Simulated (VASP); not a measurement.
# Band structure of FeNi by spin

Tetrataenite (FeNi), tetragonal, space group P4/mmm (No. 123); a = 2.463 Å and c = 3.542 Å. Calculated in VASP with the PBEsol functional (9 × 9 × 6 k-points). The cell of 2 atoms carries a moment of 3.17 μB. Zero is the Fermi level, the same for both spins.

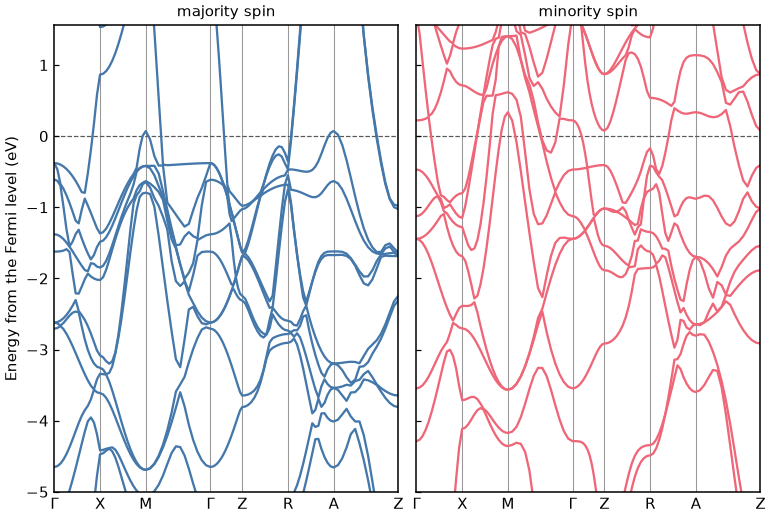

Three majority bands cross the Fermi level. Four minority bands cross the Fermi level. The bands are those of this one magnetic state; whether another order of the moments lies lower isn't tested here.

The run (VASP, SCF and bands, PBEsol, spin-polarised, FeNi, 2 atoms, k-mesh 9×9×6, cutoff 400 eV) took 24 s on 4 MPI ranks of AMD EPYC 7R43 (Zen 3), shared host.
